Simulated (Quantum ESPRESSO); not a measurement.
# Monolayer SrPb2N2: surface electronic structure, part 3 of 10

Wanted: the bands by layer, the work function or ionisation potential, and valence spectra of monolayer SrPb2N2.

Quantum ESPRESSO 7.5; DFT, PBEsol, plane waves, ultrasoft GBRV pseudopotentials, scalar-relativistic (the session's first sound run).

So far, gap on the k-mesh (eV): step 2 (the crystal that the slab is cut from) 0.317.

## Step 4: Self-consistent run

The self-consistent run comes first.

File scf.in:

```
&control
  calculation = 'scf'
  prefix = 'pes'
  outdir = './tmp'
  pseudo_dir = './pp'
  tprnfor = .true.
/
&system
  ibrav = 0
  nat = 5
  ntyp = 3
  ecutwfc = 40.0
  ecutrho = 200.0
  occupations = 'smearing'
  nbnd = 32
  smearing = 'fd'
  degauss = 0.00147
/
&electrons
  conv_thr = 3e-08
  mixing_beta = 0.3
  electron_maxstep = 120
  mixing_mode = 'local-TF'
/
ATOMIC_SPECIES
Pb 207.2000 pb_pbesol_v1.uspp.F.UPF
N 14.0070 n_pbesol_v1.2.uspp.F.UPF
Sr 87.6200 sr_pbesol_v1.uspp.F.UPF
CELL_PARAMETERS angstrom
 3.504228780 0.000000000 0.000000000
 -1.752114390 3.034751150 0.000000000
 0.000000000 0.000000000 20.807360460
ATOMIC_POSITIONS crystal
Pb 0.333333330 0.666666670 0.638475230
N 0.666666670 0.333333330 0.577171420
Sr 0.000000000 0.000000000 0.500000000
N 0.333333330 0.666666670 0.422828580
Pb 0.666666670 0.333333330 0.361524770
K_POINTS automatic
12 12 1 0 0 0
```

Run with:

```
OMP_NUM_THREADS=1 mpirun -n 4 pw.x -nk 4 -in scf.in > scf.out
```

The program printed:

```text
[banner, memory and clock lines left out]
Program PWSCF v.7.5 starts

          URL

     Message from routine setup:
     using ibrav=0 with symmetry is DISCOURAGED, use correct ibrav instead

     G-vector sticks info

     bravais-lattice index     =            0
     lattice parameter (alat)  =       6.6220  a.u.
     unit-cell volume          =    1493.2383 (a.u.)^3
     number of atoms/cell      =            5
     number of atomic types    =            3
     number of electrons       =        48.00
     number of Kohn-Sham states=           32
     kinetic-energy cutoff     =      40.0000  Ry
     charge density cutoff     =     200.0000  Ry
     scf convergence threshold =      3.0E-08
     mixing beta               =       0.3000
     number of iterations used =            8  local-TF  mixing
     Exchange-correlation= SLA  PW   PSX  PSC
                           (   1   4  10   8   0   0   0)

     celldm(1)=   6.622033  celldm(2)=   0.000000  celldm(3)=   0.000000
     celldm(4)=   0.000000  celldm(5)=   0.000000  celldm(6)=   0.000000

     crystal axes: (cart. coord. in units of alat)
               a(1) = (   1.000000   0.000000   0.000000 )
               a(2) = (  -0.500000   0.866025   0.000000 )
               a(3) = (   0.000000   0.000000   5.937786 )

     reciprocal axes: (cart. coord. in units 2 pi/alat)
               b(1) = (  1.000000  0.577350 -0.000000 )
               b(2) = (  0.000000  1.154701  0.000000 )
               b(3) = (  0.000000 -0.000000  0.168413 )

     PseudoPot. # 1 for Pb read from file:
     ./pp/pb_pbesol_v1.uspp.F.UPF
     Pseudo is Ultrasoft + core correction, Zval = 14.0
     Generated by new atomic code, or converted to UPF format
     Using radial grid of  899 points,  6 beta functions with:
                l(1) =   0
                l(2) =   0
                l(3) =   1
                l(4) =   1
                l(5) =   2
                l(6) =   2
     Q(r) pseudized with  6 coefficients,  rinner =    1.000   1.000   1.000
                                                       1.000   1.000

     PseudoPot. # 2 for N  read from file:
     ./pp/n_pbesol_v1.2.uspp.F.UPF
     Pseudo is Ultrasoft + core correction, Zval =  5.0
     Generated by new atomic code, or converted to UPF format
     Using radial grid of  729 points,  4 beta functions with:
                l(1) =   0
                l(2) =   0
                l(3) =   1
                l(4) =   1
     Q(r) pseudized with  8 coefficients,  rinner =    0.900   0.900   0.900

     PseudoPot. # 3 for Sr read from file:
     ./pp/sr_pbesol_v1.uspp.F.UPF
     Pseudo is Ultrasoft + core correction, Zval = 10.0
     Generated by new atomic code, or converted to UPF format
     Using radial grid of  883 points,  6 beta functions with:
                l(1) =   0
                l(2) =   0
                l(3) =   1
                l(4) =   1
                l(5) =   2
                l(6) =   2
     Q(r) pseudized with  6 coefficients,  rinner =    1.400   1.400   1.400
                                                       1.400   1.400

     atomic species   valence    mass     pseudopotential
     Pb               14.00   207.20000     Pb( 1.00)
     N                 5.00    14.00700     N ( 1.00)
     Sr               10.00    87.62000     Sr( 1.00)

     12 Sym. Ops., with inversion, found

   Cartesian axes

     site n.     atom                  positions (alat units)
         1        Pb     tau(   1) = (  -0.0000000   0.5773503   3.7911293  )
         2        N      tau(   2) = (   0.5000000   0.2886751   3.4271204  )
         3        Sr     tau(   3) = (   0.0000000   0.0000000   2.9688930  )
         4        N      tau(   4) = (  -0.0000000   0.5773503   2.5106656  )
         5        Pb     tau(   5) = (   0.5000000   0.2886751   2.1466567  )

     number of k points=    19  Fermi-Dirac smearing, width (Ry)=  0.0015
                       cart. coord. in units 2pi/alat
        k(    1) = (   0.0000000   0.0000000   0.0000000), wk =   0.0138889
        k(    2) = (   0.0000000   0.0962250   0.0000000), wk =   0.0833333
        k(    3) = (   0.0000000   0.1924501   0.0000000), wk =   0.0833333
        k(    4) = (   0.0000000   0.2886751   0.0000000), wk =   0.0833333
        k(    5) = (   0.0000000   0.3849002   0.0000000), wk =   0.0833333
        k(    6) = (   0.0000000   0.4811252   0.0000000), wk =   0.0833333
        k(    7) = (   0.0000000  -0.5773503   0.0000000), wk =   0.0416667
        k(    8) = (   0.0833333   0.1443376   0.0000000), wk =   0.0833333
        k(    9) = (   0.0833333   0.2405626   0.0000000), wk =   0.1666667
        k(   10) = (   0.0833333   0.3367877   0.0000000), wk =   0.1666667
        k(   11) = (   0.0833333   0.4330127   0.0000000), wk =   0.1666667
        k(   12) = (   0.0833333   0.5292377   0.0000000), wk =   0.1666667
        k(   13) = (   0.1666667   0.2886751   0.0000000), wk =   0.0833333
        k(   14) = (   0.1666667   0.3849002   0.0000000), wk =   0.1666667
        k(   15) = (   0.1666667   0.4811252   0.0000000), wk =   0.1666667
        k(   16) = (   0.1666667   0.5773503   0.0000000), wk =   0.0833333
        k(   17) = (   0.2500000   0.4330127   0.0000000), wk =   0.0833333
        k(   18) = (   0.2500000   0.5292377   0.0000000), wk =   0.1666667
        k(   19) = (   0.3333333   0.5773503   0.0000000), wk =   0.0277778

     Dense  grid:    71295 G-vectors     FFT dimensions: (  30,  30, 180)

     Smooth grid:    51057 G-vectors     FFT dimensions: (  27,  27, 160)

     Check: negative core charge=   -0.000006

     Initial potential from superposition of free atoms

     starting charge      47.9650, renormalised to      48.0000

     negative rho (up, down):  9.423E-02 0.000E+00
     Starting wfcs are   39 randomized atomic wfcs

     per-process dynamical memory:    70.6 Mb

     Self-consistent Calculation

     iteration #  1     ecut=    40.00 Ry     beta= 0.30
     Davidson diagonalization with overlap
     ethr =  1.00E-02,  avg # of iterations =  2.2

     negative rho (up, down):  9.172E-02 0.000E+00

     total energy              =    -438.20977543 Ry
     estimated scf accuracy    <       3.05526464 Ry

     iteration #  2     ecut=    40.00 Ry     beta= 0.30
     Davidson diagonalization with overlap
     ethr =  6.37E-03,  avg # of iterations =  1.0

     negative rho (up, down):  9.063E-02 0.000E+00

     total energy              =    -437.99223119 Ry
     estimated scf accuracy    <       1.30110613 Ry

     iteration #  3     ecut=    40.00 Ry     beta= 0.30
[...]
estimated scf accuracy    <       0.04613173 Ry

     iteration #  7     ecut=    40.00 Ry     beta= 0.30
     Davidson diagonalization with overlap
     ethr =  7.69E-05,  avg # of iterations =  4.2

     negative rho (up, down):  9.696E-02 0.000E+00

     total energy              =    -438.08269615 Ry
     estimated scf accuracy    <       0.01397577 Ry

     iteration #  8     ecut=    40.00 Ry     beta= 0.30
     Davidson diagonalization with overlap
     ethr =  2.91E-05,  avg # of iterations =  3.7

     negative rho (up, down):  9.601E-02 0.000E+00

     total energy              =    -438.08109388 Ry
     estimated scf accuracy    <       0.00590743 Ry

     iteration #  9     ecut=    40.00 Ry     beta= 0.30
     Davidson diagonalization with overlap
     ethr =  1.23E-05,  avg # of iterations =  6.2

     negative rho (up, down):  9.962E-02 0.000E+00

     total energy              =    -438.08159370 Ry
     estimated scf accuracy    <       0.00136627 Ry

     iteration # 10     ecut=    40.00 Ry     beta= 0.30
     Davidson diagonalization with overlap
     ethr =  2.85E-06,  avg # of iterations =  6.1

     negative rho (up, down):  1.014E-01 0.000E+00

     total energy              =    -438.08172953 Ry
     estimated scf accuracy    <       0.00098489 Ry

     iteration # 11     ecut=    40.00 Ry     beta= 0.30
     Davidson diagonalization with overlap
     ethr =  2.05E-06,  avg # of iterations =  4.3

     negative rho (up, down):  9.962E-02 0.000E+00

     total energy              =    -438.08176493 Ry
     estimated scf accuracy    <       0.00033778 Ry

     iteration # 12     ecut=    40.00 Ry     beta= 0.30
     Davidson diagonalization with overlap
     ethr =  7.04E-07,  avg # of iterations =  3.2

     negative rho (up, down):  9.769E-02 0.000E+00

     total energy              =    -438.08181254 Ry
     estimated scf accuracy    <       0.00003566 Ry

     iteration # 13     ecut=    40.00 Ry     beta= 0.30
     Davidson diagonalization with overlap
     ethr =  7.43E-08,  avg # of iterations =  8.9

     negative rho (up, down):  9.806E-02 0.000E+00

     total energy              =    -438.08184879 Ry
     estimated scf accuracy    <       0.00000697 Ry

     iteration # 14     ecut=    40.00 Ry     beta= 0.30
     Davidson diagonalization with overlap
     ethr =  1.45E-08,  avg # of iterations =  5.6

     negative rho (up, down):  9.846E-02 0.000E+00

     total energy              =    -438.08185254 Ry
     estimated scf accuracy    <       0.00000240 Ry

     iteration # 15     ecut=    40.00 Ry     beta= 0.30
     Davidson diagonalization with overlap
     ethr =  4.99E-09,  avg # of iterations =  2.8

     negative rho (up, down):  9.858E-02 0.000E+00

     total energy              =    -438.08185266 Ry
     estimated scf accuracy    <       0.00000037 Ry

     iteration # 16     ecut=    40.00 Ry     beta= 0.30
     Davidson diagonalization with overlap
     ethr =  7.62E-10,  avg # of iterations =  6.8

     negative rho (up, down):  9.851E-02 0.000E+00

     total energy              =    -438.08185301 Ry
     estimated scf accuracy    <       0.00000006 Ry

     iteration # 17     ecut=    40.00 Ry     beta= 0.30
     Davidson diagonalization with overlap
     ethr =  1.21E-10,  avg # of iterations =  4.2

     negative rho (up, down):  9.853E-02 0.000E+00

     End of self-consistent calculation

          k = 0.0000 0.0000 0.0000 (  6415 PWs)   bands (ev):

   -31.2597 -14.3506 -14.0262 -14.0260 -14.0235 -14.0235 -14.0211 -14.0211
   -13.8251 -13.8251 -13.8228 -13.8228 -12.9274 -12.9274 -11.9337 -10.7215
    -5.2748  -5.0030   0.4158   0.8907   0.8907   1.4677   1.4677   1.7651
     3.4352   4.0363   6.0363   6.5381   6.5430   7.4829   7.8474   7.8474

          k = 0.0000 0.0962 0.0000 (  6441 PWs)   bands (ev):

   -31.2508 -14.3412 -14.0544 -14.0390 -14.0061 -14.0037 -14.0016 -13.9976
   -13.8459 -13.8288 -13.8255 -13.8039 -13.0840 -12.9439 -11.7453 -10.6912
    -5.2119  -5.0046   0.4113   0.6760   0.8610   1.1246   1.3891   1.8145
     3.8583   4.1591   6.1605   6.5747   6.6304   7.5689   7.6018   7.9957

          k = 0.0000 0.1925 0.0000 (  6413 PWs)   bands (ev):

   -31.2261 -14.3318 -14.1232 -14.0528 -13.9681 -13.9603 -13.9589 -13.9561
   -13.8913 -13.8385 -13.8325 -13.7338 -13.3785 -12.9884 -11.3332 -10.6007
    -5.0802  -4.9958  -0.0594   0.3221   0.7585   1.0269   1.1996   1.6848
     4.4096   4.7409   6.2765   6.5802   6.8399   7.1400   7.4575   7.6972

          k = 0.0000 0.2887 0.0000 (  6388 PWs)   bands (ev):

   -31.1921 -14.3634 -14.2342 -14.0697 -13.9670 -13.9407 -13.8995 -13.8939
   -13.8903 -13.8457 -13.8382 -13.6349 -13.5973 -13.0477 -10.8359 -10.4463
    -5.0686  -4.9087  -0.7246  -0.0344   0.5709   0.9927   1.0782   1.5496
     4.7467   5.1551   5.8473   5.9496   6.6427   7.1841   7.5735   8.0044

          k = 0.0000 0.3849 0.0000 (  6356 PWs)   bands (ev):

[...]
k = 0.0000 0.4811 0.0000 (  6362 PWs)   bands (ev):

[...]
k = 0.0000-0.5774 0.0000 (  6354 PWs)   bands (ev):

[...]
k = 0.0833 0.1443 0.0000 (  6429 PWs)   bands (ev):

[...]
k = 0.0833 0.2406 0.0000 (  6382 PWs)   bands (ev):

[...]
k = 0.0833 0.3368 0.0000 (  6377 PWs)   bands (ev):

[...]
k = 0.0833 0.4330 0.0000 (  6369 PWs)   bands (ev):

[...]
k = 0.0833 0.5292 0.0000 (  6370 PWs)   bands (ev):

[...]
k = 0.1667 0.2887 0.0000 (  6373 PWs)   bands (ev):

[...]
k = 0.1667 0.3849 0.0000 (  6377 PWs)   bands (ev):

[...]
k = 0.1667 0.4811 0.0000 (  6385 PWs)   bands (ev):

[...]
k = 0.1667 0.5774 0.0000 (  6374 PWs)   bands (ev):

[...]
k = 0.2500 0.4330 0.0000 (  6391 PWs)   bands (ev):

[...]
k = 0.2500 0.5292 0.0000 (  6359 PWs)   bands (ev):

   -31.1105 -14.5099 -14.3800 -14.0436 -13.9772 -13.9503 -13.9312 -13.8839
   -13.8516 -13.8376 -13.8132 -13.7083 -13.5270 -13.2461  -9.7892  -9.5383
    -5.1728  -5.0923  -1.3104  -0.9434  -0.2807   0.0528   1.0289   1.1296
     4.4903   4.6015   5.8464   6.1227   6.6655   7.3367   7.9856   8.2669

          k = 0.3333 0.5774 0.0000 (  6348 PWs)   bands (ev):

   -31.1058 -14.4382 -14.4382 -14.0472 -13.9440 -13.9092 -13.9092 -13.8855
   -13.8812 -13.8497 -13.8497 -13.6593 -13.6593 -13.2291  -9.5938  -9.5938
    -5.1283  -5.1283  -1.5294  -0.8913  -0.1407  -0.1407   1.0686   1.0686
     4.5055   4.7815   5.6437   5.6437   7.2342   7.2342   8.2445   8.2445

     the Fermi energy is     3.0149 ev

!    total energy              =    -438.08185303 Ry
     estimated scf accuracy    <       0.00000003 Ry
     smearing contrib. (-TS)   =      -0.00000000 Ry
     internal energy E=F+TS    =    -438.08185303 Ry

     The total energy is F=E-TS. E is the sum of the following terms:
     one-electron contribution =   -1900.98498008 Ry
     hartree contribution      =     969.53248601 Ry
     xc contribution           =    -155.00635326 Ry
     ewald contribution        =     648.37699430 Ry

     convergence has been achieved in  17 iterations

     negative rho (up, down):  9.853E-02 0.000E+00

     Forces acting on atoms (cartesian axes, Ry/au):

     atom    1 type  1   force =     0.00000000    0.00000000    0.00454760
     atom    2 type  2   force =     0.00000000   -0.00000000   -0.00060783
     atom    3 type  3   force =     0.00000000    0.00000000    0.00000000
     atom    4 type  2   force =     0.00000000    0.00000000    0.00060783
     atom    5 type  1   force =     0.00000000    0.00000000   -0.00454760

     Total force =     0.006488     Total SCF correction =     0.000146

     XML data file, charge density, pseudopotentials, collected wavefunctions

                                        0.00s GPU  (     465 calls)
```

Wall time 47 s (4 MPI ranks of Arm Neoverse V1, shared host).

This step gave:

| Quantity | Value |
| --- | --- |
| free energy | -5960.4073 eV |
| Fermi energy | 3.015 eV |
| gap on the k-mesh | 1.621 eV |

## Step 5: Planar potential and vacuum level

pp.x writes the bare plus Hartree potential and average.x takes its planar mean, whose flat part in the vacuum is the vacuum level.

File pp.in:

```
&inputpp
  prefix = 'pes'
  outdir = './tmp'
  filplot = 'v.dat'
  plot_num = 11
/
```

File average.in:

```
1
v.dat
1.0
400
3
3.779
```

Run with:

```
OMP_NUM_THREADS=1 pp.x -in pp.in > pp.out
OMP_NUM_THREADS=1 average.x < average.in > average.out
```

The program printed:

```text
[banner, memory and clock lines left out]
Program POST-PROC v.7.5 starts

          URL

     ./tmp/pes.save/

     IMPORTANT: XC functional enforced from input :
     Exchange-correlation= PBESOL
                           (   1   4  10   8   0   0   0)
     Any further DFT definition will be discarded
     Please, verify this is what you really want

     G-vector sticks info

     Check: negative core charge=   -0.000006

     negative rho (up, down):  9.853E-02 0.000E+00

     Calling punch_plot, plot_num =  11
     Writing data to file  v.dat
     Message from routine chdens:
     namelist plot not found or invalid, exiting
```

The job ended after 2.2 s (1 MPI rank).

Numbers from this step:

| Property | Result |
| --- | --- |
| ionisation potential, upper face | 4.766 eV |
| upper vacuum level less the lowest empty level (Kohn–Sham affinity) | 3.145 eV |
| ionisation potential, lower face | 4.766 eV |

From the valence-band maximum. Table of planar mean, electrostatic potential by z:

```csv
z (Å),"planar mean, electrostatic potential (eV)"
0,4.77
2,4.77
4,4.76
6,3.72
8,-9.88
10,-12.2
12,-6.00
14,-4.41
16,4.72
18,4.77
20,4.77
```

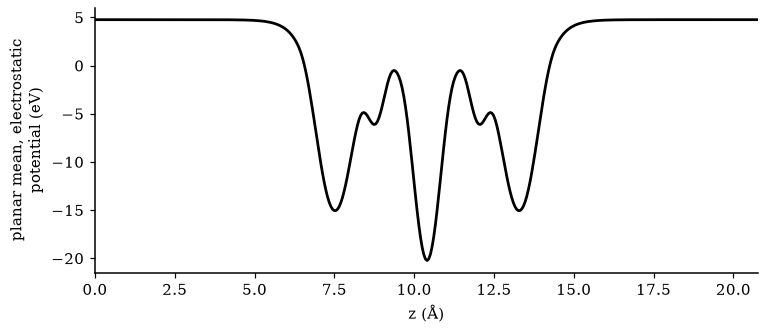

Planar mean, electrostatic potential, plotted against z.

(Continued in part 4 of 10.)

[Logs are printed without paths, hosts, clocks, repeated set-up lines and the standing remarks that a program may print on its own settings, such as how far it seeks lower states.]

[Hosts, paths, dates, database ids (printed as entryN), source tags and the programs' standing remarks are cut or masked in the printed files.]

[Maps of the electrostatic potential energy from the unnamed code leave out the sawtooth potential of an applied field or a dipole correction, so their vacuum need not be flat; work functions include it.]
